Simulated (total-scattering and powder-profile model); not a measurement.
# Preferred orientation in the powder pattern of Ba₆Ga₅N

Ba₆Ga₅N (space group R3̄c, No. 167), with a = 7.962 Å and c = 42.059 Å (computed by DFT). The lines were simulated for Cu Kα₁ radiation, once for crystallites that point in all directions alike and once for a sample with a preferred orientation. Lines that stand closer than their width are drawn as one, and each pattern is scaled to its own strongest.

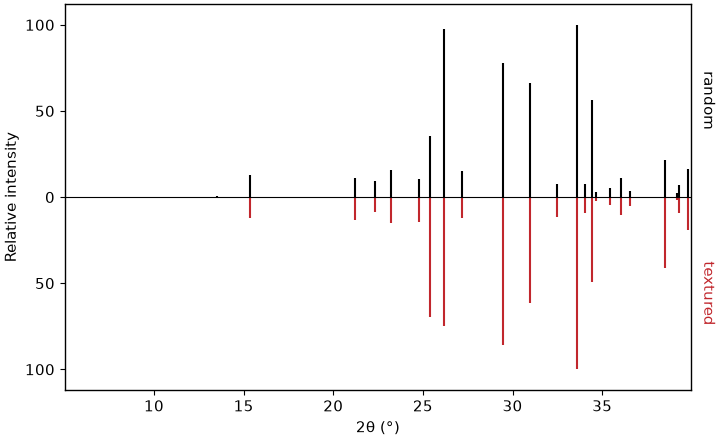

(0 0 12) at 25.4° changes most, from 36 % to 69 % of the strongest peak. The texture follows the March–Dollase function with parameter 1.5, over 1: crystallites lie mostly with (100) planes (on hexagonal axes) standing on the sample's surface, as needles do, and reflections of planes near to (100) lose. All lines stay in place. Only the intensities mislead, for instance when they are used to find atomic positions or phase fractions. The structure is taken as given: this run doesn't tell whether it is the form that the compound takes at room conditions.
